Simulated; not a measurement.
# The GaP/InP superlattice along [001]: levels across the interface, part 2 of 4

Aim: core levels and layer-resolved states across the GaP/InP superlattice along [001]. Spin–orbit coupling is left out of the bands throughout.

DFT, LDA, plane-wave PAW, scalar-relativistic; PAW set soft_1.

So far: The structure; Relaxation.

### Step 3. Layer-resolved bands, DOS and potential

The main run: states along the in-plane path, weighed by the side they lie on, with the projected DOS and the planar potential.

input.yaml

```yaml
crystal:
  lattice:
    - [3.9266523443, 0.0, 0.0]
    - [0.0, 3.9266523443, 0.0]
    - [0.0, 0.0, 22.7175952731]
  atoms:
    - { symbol: Ga, position: [0.0, 0.0, -0.0042598145] }
    - { symbol: P, position: [0.5, 0.0, 0.0534315534] }
    - { symbol: Ga, position: [0.5, 0.5, 0.1110608749] }
    - { symbol: P, position: [0.0, 0.5, 0.1687328554] }
    - { symbol: Ga, position: [0.0, 0.0, 0.2263920562] }
    - { symbol: P, position: [0.5, 0.0, 0.2840618028] }
    - { symbol: Ga, position: [0.5, 0.5, 0.3418239952] }
    - { symbol: P, position: [0.0, 0.5, 0.3989577989] }
    - { symbol: In, position: [0.0, 0.0, 0.4668649297] }
    - { symbol: P, position: [0.5, 0.0, 0.5341622172] }
    - { symbol: In, position: [0.5, 0.5, 0.6015255546] }
    - { symbol: P, position: [0.0, 0.5, 0.6689191567] }
    - { symbol: In, position: [0.0, 0.0, 0.7362743416] }
    - { symbol: P, position: [0.5, 0.0, 0.8036240274] }
    - { symbol: In, position: [0.5, 0.5, 0.8708607411] }
    - { symbol: P, position: [0.0, 0.5, 0.9386931753] }
kpoints:
  mp_grid: { grid: [6, 6, 1] }
scf:
  occupations: { method: fermi_dirac, width: 0.02 }
  n_extra_bands: 18
hamiltonian:
  xc: lda
  pseudopotentials: { kind: paw, paw: { folder: soft_1 }, xc_functional: pbe }
output:
  forces: true
  stress: true
  write_potential: true
  volumetric_format: []
  dos:
    projected: true
    de: 0.05
    e_range: [-30, 12]
    nscf_kmesh: { grid: [10, 10, 2] }
    method: { smearing: { sigma: 0.1, scheme: gaussian } }
  eigenstates:
    kpoints:
      - [0.5, 0.5, 0.0]
      - [0.46428571, 0.46428571, 0.0]
      - [0.42857143, 0.42857143, 0.0]
      - [0.39285714, 0.39285714, 0.0]
      - [0.35714286, 0.35714286, 0.0]
      - [0.32142857, 0.32142857, 0.0]
      # [... 26 more points ...]
      - [0.5, 0.4, 0.0]
      - [0.5, 0.45, 0.0]
    e_range: [-8.0, 6.0]
    unfold:
      supercell_matrix: [[1, 0, 0], [0, 1, 0], [0, 0, 1]]
      layers: { axis: 3, edges: [0.11349, 0.29132, 0.60415, 0.79132] }
```

Launch:

```bash
dft run input.yaml --threads 4 --pin off --max-ram 11264MiB --backend cpu --events-out ev --progress --plain --runs-dir out
```

Numbers of over 12 decimals in the logs are rounded to 6 here.

The program printed:

```text
[...]
Crystal: 16 atoms, lattice volume = 350.273 Å³
Basis set: ecut = 420 eV, 6907 PW (Γ)
Bands: 90, of which v1, the nominal top of the filled ones, is band 72 counted from 1 (71 counted from 0)
Symmetry: 4 space group operations
[...]
k-points: 16 of 36
[...]
SCF iter   1: F=—  HF=-42471.236877 eV  |F-HF|=—  |Δ(HF+E_count)|=         —  Δρ=3.87e-2  dr2=8.76e0  ethr=3.10e-3  ⟨swp⟩=8.2  Hψ=6273  notcnv=0  defer=45
[...]
SCF iter  10: F=-42469.054797 eV  HF=-42469.054797 eV  |F-HF|=4.90e-9  |Δ(HF+E_count)|=   5.73e-9  Δρ=1.78e-6  dr2=1.59e-8  ethr=6.94e-11  ⟨swp⟩=20.2  Hψ=12364  notcnv=0
SCF 1 converged in 10 iterations: F = -42469.054797 eV  dr2 = 1.59e-8
[...]
NSCF: frozen V_eff on 72 k-points
[...]
SCF converged after 10 iterations
Free energy (F): -42469.054797 eV
[...]
Internal energy: -42469.054797 eV  (E = F + TS)
E sigma→0 (E₀):  -42469.054797 eV
Fermi energy:    7.892866 eV
[...]
--- Forces (eV/Å), atoms counted from 1 ---
  atom   1  Ga     0.00000000     0.00000000    -0.00028648
  atom   2  P      0.00000000     0.00000000     0.00565991
  atom   3  Ga     0.00000000     0.00000000     0.00475946
  atom   4  P      0.00000000     0.00000000    -0.00098010
  atom   5  Ga     0.00000000     0.00000000     0.00370415
  atom   6  P      0.00000000     0.00000000     0.00048532
  atom   7  Ga     0.00000000     0.00000000     0.00300440
  atom   8  P      0.00000000     0.00000000    -0.00396415
  atom   9  In     0.00000000     0.00000000    -0.00207016
  atom  10  P      0.00000000     0.00000000    -0.00121195
  atom  11  In     0.00000000     0.00000000     0.00405125
  atom  12  P      0.00000000     0.00000000    -0.00558789
  atom  13  In     0.00000000     0.00000000    -0.00242384
  atom  14  P      0.00000000     0.00000000    -0.00568292
  atom  15  In     0.00000000     0.00000000    -0.00178411
  atom  16  P      0.00000000     0.00000000     0.00232659
  max |Σ_I F_I| component: 5.08e-7 eV/Å
--- Stress (GPa, compression-positive) ---
        0.944156       0.000000       0.000000
        0.000000       0.951375       0.000000
        0.000000       0.000000      -0.006011
  P = ⅓ Tr σ = 0.6298 GPa (6.298 kbar)
--- Band table (eV; the first three rows and the last of 16) ---
  k-point 0: bands = [... 68 lower, 6.7941, 7.1572, 7.3944, 7.3945, 8.3768, 8.4940, 8.5089, 8.9863, ... 14 higher]
  k-point 1: bands = [... 68 lower, 6.7544, 6.8110, 6.8585, 7.3147, 8.8372, 9.1938, 9.3112, 9.3571, ... 14 higher]
  k-point 2: bands = [... 68 lower, 6.1909, 6.4771, 6.7669, 7.0537, 8.9945, 9.0815, 9.2171, 9.2808, ... 14 higher]
  k-point 15: bands = [... 68 lower, 4.6161, 4.6188, 4.6199, 4.6202, 8.7243, 8.7258, 9.1132, 9.1135, ... 14 higher]
```

Run time: 2.6 min. Hardware: 4 threads of Arm Neoverse V1, shared host; peak memory 1.8 GiB.

In the SCF lines HF is the Harris–Foulkes energy and dr2 the Hartree energy of the density residual, in eV; the loop may stop once dr2 is under the threshold and the program's other checks hold. Hψ counts applications of the Hamiltonian.

Numbers from this step:

```
gap on the k-mesh                              : 0.9822 eV
zero of energy                                 : valence-band maximum
share of occupied states in no projected shell : 0.0024 of the occupied states in the window
```

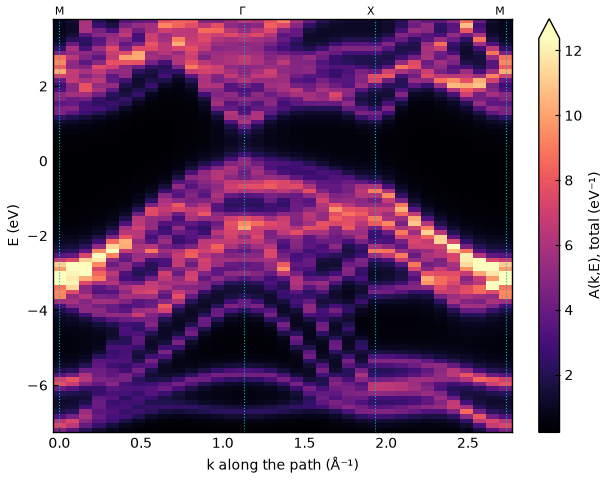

A(k,E), total over k along the path and E. Zero: valence-band maximum.

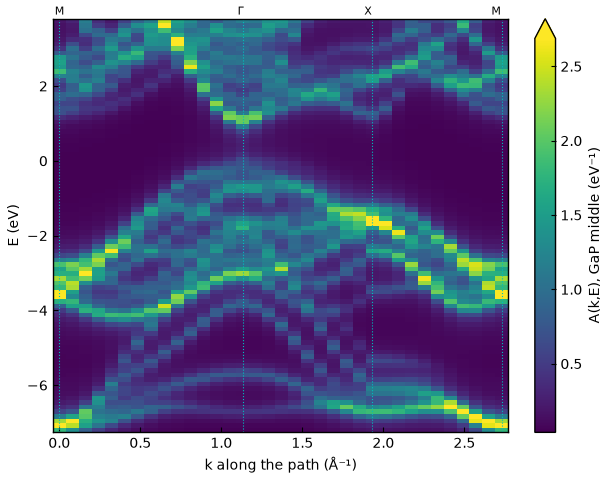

A(k,E), GaP middle over k along the path and E. Zero: valence-band maximum.

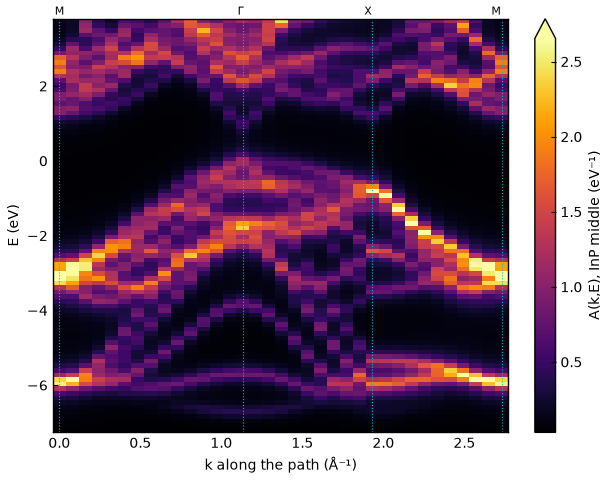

A(k,E), InP middle over k along the path and E. Zero: valence-band maximum.

Peaks of A(k,E) at the labelled points: for each region the eleven nearest the zero at most, each over 6 % of that point's highest, less those above the energy where the solved bands run out; weight and spread sum the levels within three half widths or 0.3 eV, so near peaks share levels. Peaks of the spectral function, the first 40 of 84 rows:

```
point   weight on  E (eV)  A (1/eV)  weight near the peak  rms spread of levels (eV)
    M       total   -5.92     8.449                     4                      0.029
    M       total   -3.58     9.827                     8                      0.207
    M       total   -3.16      18.1                    14                      0.248
    M       total    -2.8     11.19                    12                      0.183
    M       total    1.34     5.152                     4                      0.194
    M       total    1.72      5.49                     4                      0.194
    M       total    2.38     10.23                     8                      0.168
    M       total     2.7     9.953                     8                      0.168
    M  GaP middle   -7.06     2.791                 1.537                      0.062
    M  GaP middle    -3.6     3.041                 1.895                      0.175
    M  GaP middle   -3.16     2.346                 2.345                      0.304
    M  GaP middle   -2.78     1.921                 1.631                      0.193
    M  GaP middle    1.34     0.767                 0.633                      0.193
    M  GaP middle    1.72     0.935                 0.633                      0.193
    M  GaP middle     2.4     1.849                 1.379                      0.164
    M  GaP middle     2.7     1.654                 1.379                      0.164
    M  InP middle   -5.92     2.837                 1.376                      0.028
    M  InP middle   -3.12     4.262                 2.698                       0.18
    M  InP middle    -2.8     2.169                  2.61                      0.158
    M  InP middle    1.34     1.107                 0.814                      0.193
    M  InP middle    1.72     1.038                 0.814                      0.193
    M  InP middle     2.4     1.901                 1.533                       0.16
    M  InP middle    2.68     2.022                 1.533                       0.16
    Γ       total   -3.02     5.276                     4                      0.205
    Γ       total    -2.6     5.725                     6                      0.345
    Γ       total   -2.16     6.333                     8                      0.348
    Γ       total   -1.76     10.39                     8                      0.225
    Γ       total   -0.66     7.652                     5                      0.189
    Γ       total   -0.02     5.676                     3                      0.112
    Γ       total    1.08     6.357                     3                      0.059
    Γ       total    1.62     5.294                     2                      0.031
    Γ       total    2.14     6.106                     3                        0.1
    Γ       total     2.7     6.841                     5                      0.221
    Γ       total    3.38      6.84                     6                       0.27
    Γ  GaP middle   -2.62     1.105                 1.607                      0.325
    Γ  GaP middle   -2.16     0.996                 1.323                      0.351
    Γ  GaP middle   -1.76     1.788                 1.256                      0.211
    Γ  GaP middle   -0.74     1.545                 0.761                      0.069
    Γ  GaP middle   -0.24     0.786                 0.619                      0.249
    Γ  GaP middle   -0.02     0.729                 0.406                      0.119
```

The DOS has structure finer than the step of the table below, so its rows give means over 1 eV, whole bins alone (the curve runs from -16.8 to 3.53 eV). Peaks (eV: height): total -14.9: 148, -14.3: 120; P 3p -2.7: 8.59, -2.3: 8.81, -1.8: 8.48, -1.2: 7.30; P 3s -15.0: 1.01, -14.6: 1.60, -9.8: 5.32, 2.3: 1.95; Ga 4p -3.9: 1.66, -2.7: 1.88, -2.3: 1.88, 2.4: 2.15; In 5p -9.6: 1.59, -2.7: 1.92, -1.9: 1.60, 2.3: 2.38.

DOS against E, zero at the valence-band maximum; means over each step; 7 of 9 lines; values in states/eV/cell:

```
E (eV)   total     P 3p     P 3s    Ga 4p    In 5p    Ga 4s    In 5s
   -16       0        0        0        0        0        0        0
   -15    45.4    0.139    0.455   0.0492   0.0545   0.0122   0.0122
   -14    34.6    0.262    0.161  0.00987   0.0378  0.00336  0.00956
   -13  0.0716  0.00114   0.0347  0.00411  0.00145   0.0272  0.00210
   -12    1.72   0.0639    0.781    0.225   0.0817    0.373    0.158
   -11    4.71    0.212     2.23    0.672    0.436    0.563    0.412
   -10    8.36    0.221     4.65     1.07     1.11    0.355    0.500
    -9    1.14   0.0106    0.698   0.0470    0.267  0.00491   0.0281
    -8       0        0        0        0        0        0        0
    -7    2.90     1.31    0.123    0.204   0.0406     1.10   0.0913
    -6    7.02     3.21    0.456    0.339    0.346    0.993     1.59
    -5    3.22     1.49    0.420    0.156    0.185    0.294    0.620
    -4    5.40     3.05    0.299     1.01    0.520    0.198    0.251
    -3    10.4     6.47    0.286     1.59     1.47    0.212    0.247
    -2    11.5     7.94    0.179     1.50     1.48    0.118    0.159
    -1    6.70     5.09   0.0688    0.556    0.763   0.0326   0.0604
     0   0.810    0.690  0.00285   0.0301   0.0654   9.8e-4  0.00200
     1   0.543   0.0720    0.114    0.116   0.0719   0.0861   0.0386
     2    8.29     1.74     1.29     1.27     1.33    0.943    0.884
     3    9.68     2.55     1.12     1.34     1.42    0.890     1.12
```

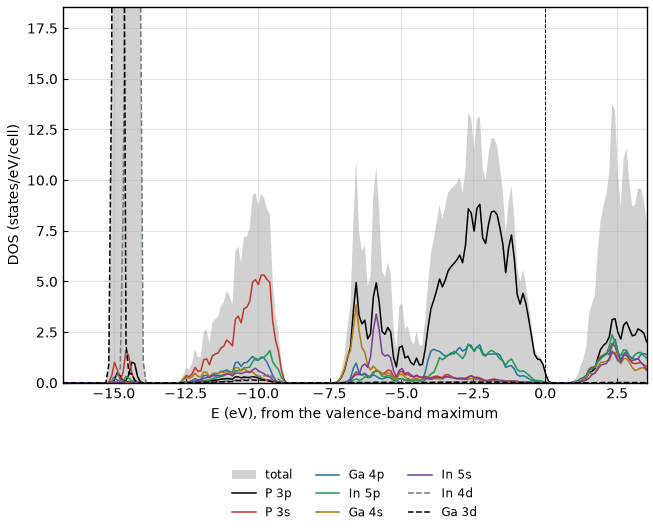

DOS against E. The peaks of deep states run off the scale.

Sums over each group's atoms; a table of it gives point samples, which can step over narrow peaks. The DOS of the group by E, zero at the valence-band maximum; 7 of 18 lines; values in states/eV:

```
E (eV)  other atoms: P 3p  other atoms: P 3s  other atoms: Ga 4p  other atoms: In 5p  InP middle: P 3p  GaP middle: P 3p  other atoms: Ga 4s
 -15.0              0.171              0.446              0.0899              0.0184            4.3e-6            0.0537              0.0207
 -12.5            0.00915              0.193              0.0321              0.0117            9.9e-5           0.00226               0.150
 -10.0              0.186               3.84               0.916               0.863            0.0362            0.0260               0.278
  -7.5             5.3e-4                  0                   0                   0                 0            2.0e-4              5.8e-4
  -5.0               1.06              0.324               0.122               0.115             0.216             0.146               0.241
  -2.5               6.04              0.233                1.29                1.25              1.04             0.952               0.142
   0.0              0.388             6.0e-4             0.00885              0.0303            0.0996            0.0317              1.4e-4
   2.5               2.10               1.19                1.35                1.26             0.315             0.376               0.967
```

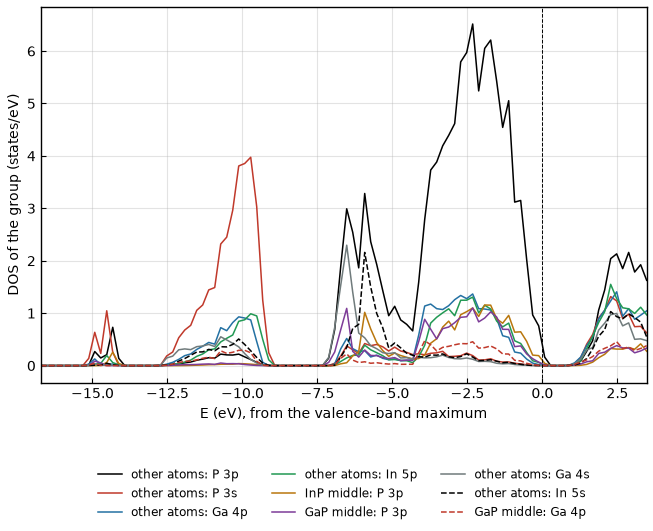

DOS of the group against E.

Simulated valence spectra by photon energy, shown to 13 eV, since a deeper line would dwarf them at some energies; the 100 % can be that line's tail at the edge; this run's widths, added to any smearing of the DOS itself: Gaussian 0.35 eV, Lorentzian 0.1 eV plus 0.08 an eV of depth. The intensity by binding energy, zero at the valence-band maximum; values in % of the maximum within 13 eV:

```
binding energy (eV)  21.2 eV  150 eV  1486.7 eV  9251.7 eV
                  0     10.1    7.18       2.79       3.32
                  2     97.7    49.7       17.4       31.4
                  4     44.1    25.9       12.6       33.3
                  6     33.1    29.4       19.9       89.9
                  8     4.36    11.9       9.28       16.7
                 10     21.7    43.5       41.3       98.8
                 12        -    51.8       45.7       53.4
```

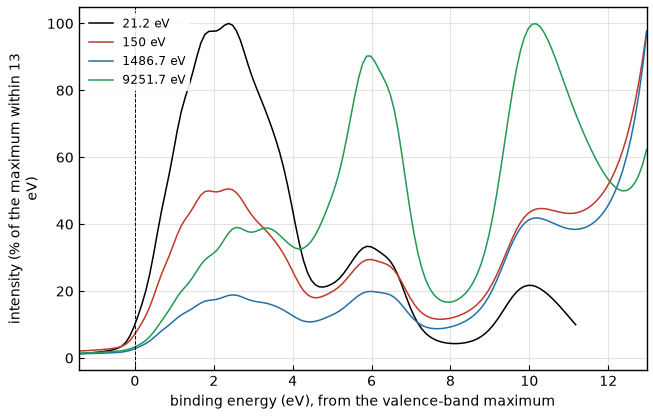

Intensity against binding energy.

Maxima picked by a test of local sharpness, so broad peaks and shoulders can be missing; peaks within 0.45 eV of a curve's cut are left out. Valence peaks, by row:

```
photon energy (eV)  binding energy (eV)  height (% of the maximum within 13 eV)  main shell  its share (%)
              21.2                9.999                                   21.75       In 5p           32.3
              21.2                5.899                                   33.41        P 3p          78.39
              21.2                2.399                                     100        P 3p          70.36
               150                14.85                                   811.5       Ga 3d          98.79
               150                 10.3                                   44.69       Ga 3d          45.61
               150                5.949                                   29.46        P 3p          53.88
               150                2.399                                   50.56        P 3p          84.44
              1487                14.45                                   487.1       In 4d          74.45
              1487                 10.2                                   41.87        P 3s          45.61
              1487                5.949                                   19.91       In 5s          27.78
              1487                2.499                                   18.86        P 3p          36.13
              9252                14.35                                   259.8       In 4d          89.11
              9252                10.15                                     100        P 3s          58.98
              9252                5.949                                   90.49       In 5s          55.16
              9252                3.349                                   38.89       In 5s          27.14
              9252                2.599                                   39.06       In 5p          26.94
```

The planar mean, electrostatic potential oscillates, so the rows of the table below give means over windows of 2.5 Å about each position, cut where the curve ends. Its maxima inside the range that stand out by 2 % of the span (Å: eV): 2.6: 2.34, 5.1: 2.34, 7.8: 2.33, 9.8: -2.54, 11.5: -2.61, 12.8: -2.58, 14.5: -2.56, 15.9: -2.56, 17.6: -2.58, 18.9: -2.64, 20.6: -2.56. Its minima: 1.3: -4.92, 3.8: -4.94, 6.4: -4.91, 9.1: -4.73, 10.6: -5.37, 12.1: -4.50, 13.6: -5.37, 15.2: -4.52, 16.8: -5.37, 18.3: -4.51, 19.7: -5.37, 21.3: -4.74.

From the valence-band maximum. The planar mean, electrostatic potential by z; means over each step:

```
z (Å)  planar mean, electrostatic potential (eV)
  0.0                                      -2.24
  2.5                                      -1.69
  5.0                                      -1.69
  7.5                                      -1.71
 10.0                                      -4.17
 12.5                                      -3.80
 15.0                                      -3.68
 17.5                                      -4.10
 20.0                                      -3.90
 22.5                                      -2.10
```

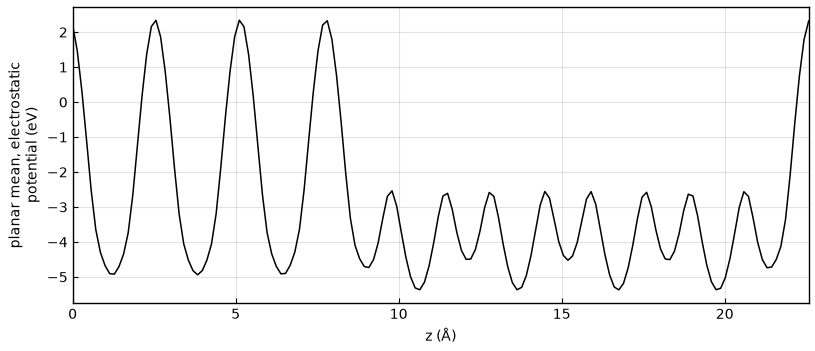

Planar mean, electrostatic potential, plotted against z.

(Part 2 of 4 ends here.)

[Logs are printed without paths, hosts, clocks, repeated set-up lines and the standing remarks that a program may print on its own settings, such as how far it seeks lower states.]

[Hosts, paths, dates, database ids (printed as entryN), source tags and the programs' standing remarks are cut or masked in the printed files.]

[Maps of the electrostatic potential energy from the program leave out the sawtooth potential of an applied field or a dipole correction, so their vacuum need not be flat; work functions include it.]
